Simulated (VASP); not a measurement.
# B2O: phonons from a supercell, part 2 of 4

Aim: the phonon dispersion and thermal properties of B2O. The start is a cell from a database of measured crystal structures.

VASP 6.6.1; PBEsol; plane waves and PAW (O, B).

So far. Step 2 (Relax the host): The run ended after 30 ionic steps, 1.804 eV below its first step, once forces and stress met EDIFFG = -0.02. Step 2 (Relax the host): An edge changed by 23 % against the database cell. In a metal the coarse mesh may share the blame. The relaxed cell has a = 2.558, c = 8.700 Å (conventional setting).

## Step 3: Tight relaxation

Force constants are second derivatives, so residual forces and stress must first be far smaller than in an ordinary relaxation. Mesh or cutoff differ from the step before, as the input shows, which can move the cell too.

Contents of INCAR:

```
SYSTEM = B2O
PREC = Accurate
ENCUT = 480
EDIFF = 1E-08
NELM = 120
ISMEAR = 1
SIGMA = 0.2
LREAL = .FALSE.
ALGO = Fast
GGA = PS
NBANDS = 18
LORBIT = 11
LWAVE = .FALSE.
LCHARG = .FALSE.
KPAR = 4
IBRION = 1
NSW = 30
ISIF = 3
EDIFFG = -0.002
POTIM = 0.4
```

Contents of POSCAR:

```
B2O
1.0
    2.5578023361      0.0000000000      0.0000000000
   -1.2789011680      2.2151218009      0.0000000000
    0.0000000000      0.0000000000      8.7004516586
O B
2 4
Direct
    0.3333333333      0.6666666667      0.6617918059
    0.6666666667      0.3333333333      0.3382081941
    0.3333333333      0.6666666667      0.9703632116
    0.6666666667      0.3333333333      0.0296367884
    0.0000000000      0.0000000000      0.5997703097
    0.0000000000      0.0000000000      0.4002296903
```

Contents of KPOINTS:

```
Automatic mesh
0
Gamma
15 15 4
0 0 0
```

Potentials, in the order of the species: O and B (PBE family, release 64).

On the command line:

```bash
$ mpirun -np 4 vasp_std
```

Output:

```text
[banner, memory and clock lines left out]
running    4 mpi-ranks, on    1 nodes
 distrk:  each k-point on    1 cores,    4 groups
 distr:  one band on    1 cores,    1 groups

 POSCAR found type information on POSCAR O B
 POSCAR found :  2 types and       6 ions
 [... a notice as in an earlier step ...]

 LDA part: xc-table for (Slater+PW92), standard interpolation
 POSCAR, INCAR and KPOINTS ok, starting setup
 FFT: planning ... GRIDC
 FFT: planning ... GRID_SOFT
 FFT: planning ... GRID
 WAVECAR not read
 entering main loop
       N       E                     dE             d eps       ncg     rms          rms(c)
DAV:   1     0.771440858096E+02    0.77144E+02   -0.12258E+04  3608   0.117E+03
DAV:   2    -0.406598067309E+02   -0.11780E+03   -0.11468E+03  4770   0.245E+02
DAV:   3    -0.450666045810E+02   -0.44068E+01   -0.43639E+01  4736   0.479E+01
DAV:   4    -0.450971808012E+02   -0.30576E-01   -0.30550E-01  4966   0.418E+00
DAV:   5    -0.450974266093E+02   -0.24581E-03   -0.24573E-03  4728   0.356E-01    0.972E+00
RMM:   6    -0.418686701273E+02    0.32288E+01   -0.33582E+00  3600   0.101E+01    0.481E+00
RMM:   7    -0.414458152293E+02    0.42285E+00   -0.12121E+00  3600   0.670E+00    0.228E+00
RMM:   8    -0.413805604426E+02    0.65255E-01   -0.12855E-01  3600   0.201E+00    0.809E-01
RMM:   9    -0.413791807633E+02    0.13797E-02   -0.20578E-02  3615   0.881E-01    0.243E-01
RMM:  10    -0.413791491856E+02    0.31578E-04   -0.40811E-03  3605   0.434E-01    0.805E-02
RMM:  11    -0.413790591700E+02    0.90016E-04   -0.48201E-04  3644   0.137E-01    0.322E-02
RMM:  12    -0.413790489180E+02    0.10252E-04   -0.19053E-04  3663   0.917E-02    0.123E-02
RMM:  13    -0.413790489834E+02   -0.65399E-07   -0.35168E-05  3655   0.356E-02    0.553E-03
RMM:  14    -0.413790489393E+02    0.44115E-07   -0.59475E-06  3676   0.133E-02    0.321E-03
RMM:  15    -0.413790487936E+02    0.14565E-06   -0.22368E-06  3630   0.836E-03    0.572E-04
RMM:  16    -0.413790488203E+02   -0.26696E-07   -0.36789E-07  3737   0.316E-03    0.151E-04
RMM:  17    -0.413790488290E+02   -0.86636E-08   -0.77641E-08  2935   0.122E-03
   1 F= -.41379049E+02 E0= -.41378012E+02  d E =-.413790E+02
 BRION: g(F)=  0.121E-02 g(S)=  0.190E-01
 bond charge predicted
       N       E                     dE             d eps       ncg     rms          rms(c)
DAV:   1    -0.414195427051E+02   -0.40494E-01   -0.88610E-01  3926   0.764E+00    0.100E+00
RMM:   2    -0.413971231815E+02    0.22420E-01   -0.44973E-02  3600   0.148E+00    0.318E-01
RMM:   3    -0.413947871337E+02    0.23360E-02   -0.77574E-03  3600   0.611E-01    0.138E-01
RMM:   4    -0.413939621804E+02    0.82495E-03   -0.16754E-03  3600   0.289E-01    0.505E-02
RMM:   5    -0.413938887016E+02    0.73479E-04   -0.35418E-04  3602   0.130E-01    0.168E-02
RMM:   6    -0.413938821877E+02    0.65140E-05   -0.37490E-05  3605   0.416E-02    0.954E-03
RMM:   7    -0.413938826801E+02   -0.49246E-06   -0.27344E-05  3600   0.352E-02    0.995E-03
RMM:   8    -0.413938802527E+02    0.24274E-05   -0.82476E-06  3623   0.179E-02    0.817E-04
RMM:   9    -0.413938804080E+02   -0.15522E-06   -0.11614E-06  3696   0.649E-03    0.392E-04
RMM:  10    -0.413938804482E+02   -0.40226E-07   -0.18436E-07  3334   0.222E-03    0.362E-04
RMM:  11    -0.413938804461E+02    0.21248E-08   -0.23038E-08  2498   0.897E-04
   2 F= -.41393880E+02 E0= -.41392433E+02  d E =-.148316E-01
[... from here on, the cycles between the ionic steps are left out ...]
   3 F= -.41409586E+02 E0= -.41407758E+02  d E =-.157052E-01
   4 F= -.41428326E+02 E0= -.41426481E+02  d E =-.187406E-01
   5 F= -.41450272E+02 E0= -.41449332E+02  d E =-.219456E-01
   6 F= -.41429705E+02 E0= -.41427903E+02  d E =0.205669E-01
   7 F= -.41463851E+02 E0= -.41464088E+02  d E =-.341463E-01
   8 F= -.41468238E+02 E0= -.41468550E+02  d E =-.438672E-02
   9 F= -.41466889E+02 E0= -.41467187E+02  d E =0.134860E-02
  10 F= -.41468065E+02 E0= -.41468410E+02  d E =-.117552E-02
  11 F= -.41469581E+02 E0= -.41469887E+02  d E =-.151629E-02
  12 F= -.41470018E+02 E0= -.41470334E+02  d E =-.436825E-03
  13 F= -.41470499E+02 E0= -.41470854E+02  d E =-.481081E-03
  14 F= -.41470655E+02 E0= -.41471036E+02  d E =-.155377E-03
  15 F= -.41470648E+02 E0= -.41471024E+02  d E =0.608831E-05
  16 F= -.41470669E+02 E0= -.41471048E+02  d E =-.209852E-04
  17 F= -.41470673E+02 E0= -.41471053E+02  d E =-.353973E-05
 BRION: g(F)=  0.110E-05 g(S)=  0.336E-06 retain N=  2 mean eig= 5.03
 eig:   5.029  5.029
 bond charge predicted
       N       E                     dE             d eps       ncg     rms          rms(c)
DAV:   1    -0.414706877611E+02   -0.14773E-04   -0.26841E-03  3616   0.389E-01    0.249E-02
RMM:   2    -0.414706787096E+02    0.90515E-05   -0.63771E-05  3600   0.601E-02    0.810E-03
RMM:   3    -0.414706775461E+02    0.11635E-05   -0.78134E-06  3600   0.214E-02    0.320E-03
RMM:   4    -0.414706772018E+02    0.34432E-06   -0.12584E-06  3601   0.790E-03    0.810E-04
RMM:   5    -0.414706771786E+02    0.23170E-07   -0.18074E-07  3482   0.311E-03    0.357E-04
RMM:   6    -0.414706771555E+02    0.23103E-07   -0.42879E-08  2808   0.129E-03    0.211E-04
RMM:   7    -0.414706771445E+02    0.11074E-07   -0.10968E-08  2293   0.730E-04    0.137E-04
RMM:   8    -0.414706771419E+02    0.25364E-08   -0.40026E-09  2137   0.380E-04
  18 F= -.41470677E+02 E0= -.41471058E+02  d E =-.416239E-05
 BRION: g(F)=  0.238E-06 g(S)=  0.660E-06
 BRIONS problems: POTIM should be increased
 retain N=  1 mean eig=11.37
 eig:  11.372
 reached required accuracy - stopping structural energy minimisation
```

Run time: 4.4 min. Hardware: 4 MPI ranks of AMD EPYC 7R43, shared host; peak memory 0.64 GiB.

Parts of OUTCAR (step 3):

```text
  LATTYP: Found a hexagonal cell.
 ALAT       =     2.5578023361
 C/A-ratio  =     3.4015340184

The static configuration has the point symmetry D_3d.

 Found    100 irreducible k-points:

   k-points           NKPTS =    100   k-points in BZ     NKDIM =    100   number of bands    NBANDS=     18

   dimension x,y,z NGX =    18 NGY =   18 NGZ =   64
   dimension x,y,z NGXF=    36 NGYF=   36 NGZF=  128

   ENCUT  =  480.0 eV  35.28 Ry    5.94 a.u.   4.57  4.57 15.54*2*pi/ulx,y,z

   NELECT =      24.0000    total number of electrons

 E-fermi :   5.2289

 k-point     1 :       0.0000    0.0000    0.0000
  band No.  band energies     occupation
    ...
      7      -1.1176      2.00000
      8      -1.0261      2.00000
      9      -1.0261      2.00000
     10       0.3243      2.00000
     11       2.4890      2.00000
     12       7.7280     -0.00000
     13       9.2864      0.00000
     14       9.2864      0.00000
     15       9.5089      0.00000
     16      10.3292      0.00000
    ...

 k-point     2 :       0.0667    0.0000    0.0000
  band No.  band energies     occupation
    ...
      7      -1.3525      2.00000
      8      -1.2495      2.00000
      9      -1.1120      2.00000
     10       0.4205      2.00000
     11       2.5707      2.00000
     12       7.7729     -0.00000
     13       8.7753     -0.00000
     14       8.9860     -0.00000
     15       9.7496      0.00000
     16      10.2975      0.00000
    ...

  Total        0.0042047      0.0042047      0.0081982      0.0000000      0.0000000      0.0000000
  in kB        0.1303506      0.1303506      0.2541533      0.0000000      0.0000000      0.0000000
  external PRESSURE =       0.1716182 kB  Pullay stress =       0.0000000 kB

  energy-cutoff  :      480.00
  volume of cell :       51.68
      direct lattice vectors                 reciprocal lattice vectors
     2.513146201 -0.000000000  0.000000000     0.397907611  0.229732066 -0.000000000
    -1.256573100  2.176448453 -0.000000000     0.000000000  0.459464132 -0.000000000
     0.000000000  0.000000000  9.448640024    -0.000000000  0.000000000  0.105835337

 POSITION                                       TOTAL-FORCE (eV/Angst)
 -----------------------------------------------------------------------------------
     -0.00000      1.45097      6.15455        -0.000000     -0.000000     -0.001017
      1.25657      0.72548      3.29409         0.000000      0.000000      0.001017
     -0.00000      1.45097      9.10942        -0.000000     -0.000000     -0.001169
      1.25657      0.72548      0.33922         0.000000      0.000000      0.001169
      0.00000      0.00000      5.59968        -0.000000     -0.000000     -0.000825
      0.00000      0.00000      3.84896         0.000000      0.000000      0.000825
 -----------------------------------------------------------------------------------
    total drift:                                0.000000     -0.000000     -0.000000

  FREE ENERGIE OF THE ION-ELECTRON SYSTEM (eV)
  ---------------------------------------------------
  free  energy   TOTEN  =       -41.4706771419 eV

  energy  without entropy=      -41.4718204585  energy(sigma->0) =      -41.47105825

 total charge
# of ion       s       p       d       tot
------------------------------------------
    1        1.555   3.586   0.000   5.141
    2        1.555   3.586   0.000   5.141
    3        0.795   1.186   0.000   1.981
    4        0.795   1.186   0.000   1.981
    5        0.661   1.222   0.000   1.884
    6        0.661   1.222   0.000   1.884
--------------------------------------------------
tot          6.022  11.990   0.000  18.011

[... 2 parts as in an earlier step ...]

[... 7 further parts left out ...]
```

CONTCAR:

```
B2O
   1.00000000000000
     2.5131462006680136   -0.0000000000010148    0.0000000000000000
    -1.2565731002857605    2.1764484531827164   -0.0000000000000000
     0.0000000000000000    0.0000000000000000    9.4486400235770667
  O               B
     2     4
Direct
     0.3333333332999970    0.6666666667000030    0.6513691435876690
     0.6666666667000030    0.3333333332999970    0.3486308564123319
     0.3333333332999970    0.6666666667000030    0.9640982805807058
     0.6666666667000030    0.3333333332999970    0.0359017194192955
     0.0000000000000000   -0.0000000000000000    0.5926436321515891
     0.0000000000000000    0.0000000000000000    0.4073563678484109
```

The steps of the relaxation:

```tsv
step	energy less that of the first step (eV)	largest force (eV/Å)	pressure (GPa)	volume (Å³)
1	0.0000	0.1248	2.00	49.30
2	-0.0148	0.1427	-0.10	49.88
3	-0.0305	0.2185	1.56	49.82
4	-0.0493	0.1676	0.29	50.32
5	-0.0712	0.1734	0.71	50.53
6	-0.0507	0.1382	0.19	50.33
7	-0.0848	0.0841	-0.63	51.01
8	-0.0892	0.0284	0.72	50.93
9	-0.0878	0.0505	0.37	50.93
10	-0.0890	0.0497	-0.03	51.08
11	-0.0905	0.0321	0.38	51.19
12	-0.0910	0.0347	0.25	51.32
13	-0.0914	0.0145	0.15	51.50
14	-0.0916	0.0272	-0.05	51.69
15	-0.0916	0.0197	0.05	51.63
16	-0.0916	0.0034	0.02	51.66
17	-0.0916	0.0028	0.01	51.67
18	-0.0916	0.0012	0.02	51.68
```

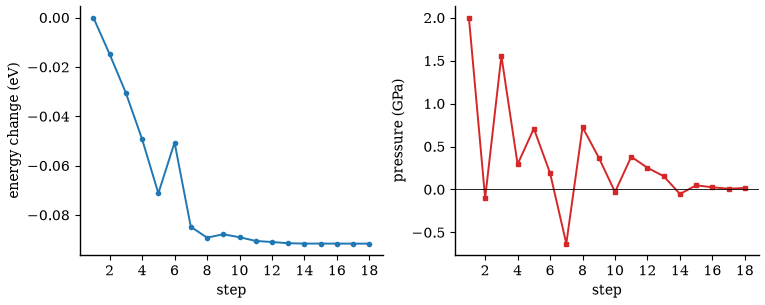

Energy and pressure along the relaxation.

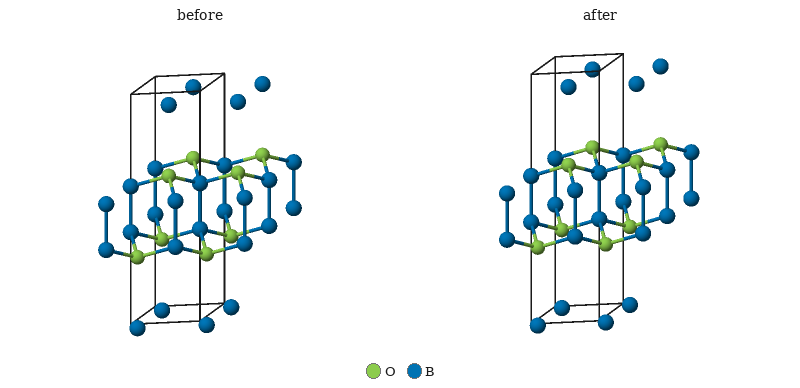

Before and after, at one scale. Bonds to atoms that aren't drawn are left out.

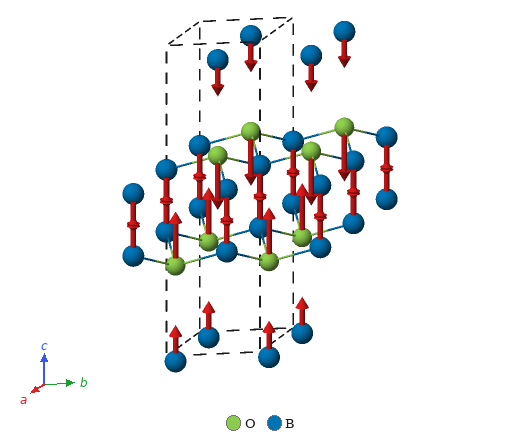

Displacements in the relaxation, exaggerated, measured against the changing cell; the longest in the cell stands for 0.10 Å. Bonds to atoms that aren't drawn are left out. 2×2×1 cells are drawn. Some periodic images of atoms are drawn too.

```tsv
conventional cell, symmetrised	before	after	change
a (Å)	2.558	2.513	-1.7 %
b (Å)	2.558	2.513	-1.7 %
c (Å)	8.700	9.449	+8.6 %
volume (Å³/atom)	8.22	8.61	+4.8 %
```

The atoms that moved most (Å, as changes of fractional coordinates times the final cell):

```tsv
atom	dx	dy	dz	length
O2	0.000	0.000	0.098	0.098
O1	0.000	0.000	-0.098	0.098
B6	0.000	0.000	0.067	0.067
B5	0.000	0.000	-0.067	0.067
B3	0.000	0.000	-0.059	0.059
B4	0.000	0.000	0.059	0.059
```

The relaxed structure:

```xyz
6
Lattice="2.5131 0.0000 0.0000 -1.2566 2.1764 0.0000 0.0000 0.0000 9.4486" Properties=species:S:1:pos:R:3 pbc="T T T"
O     0.0000    1.4510    6.1546
O     1.2566    0.7255    3.2941
B     0.0000    1.4510    9.1094
B     1.2566    0.7255    0.3392
B     0.0000    0.0000    5.5997
B     0.0000    0.0000    3.8490
```

This step gave:

| Item | Value |
| --- | --- |
| electronic steps | 186 |
| free energy (TOTEN) | -41.47 eV |
| energy at zero smearing | -41.47 eV |
| Fermi energy | 5.229 eV |
| pressure | 0.01716 GPa |

The run ended after 18 ionic steps, 0.092 eV below its first step, once forces and stress met EDIFFG = -0.002.

[end of part 2 of 4]

[Lines on the potential files, build, host, timing and source positions are cut from VASP's logs without a mark.]

[Logs are printed without paths, hosts, clocks, repeated set-up lines and the standing remarks that a program may print on its own settings, such as how far it seeks lower states.]

[Hosts, paths, dates, database ids (printed as entryN), source tags and the programs' standing remarks are cut or masked in the printed files.]

[Runs that stopped without an error message from VASP are left out.]
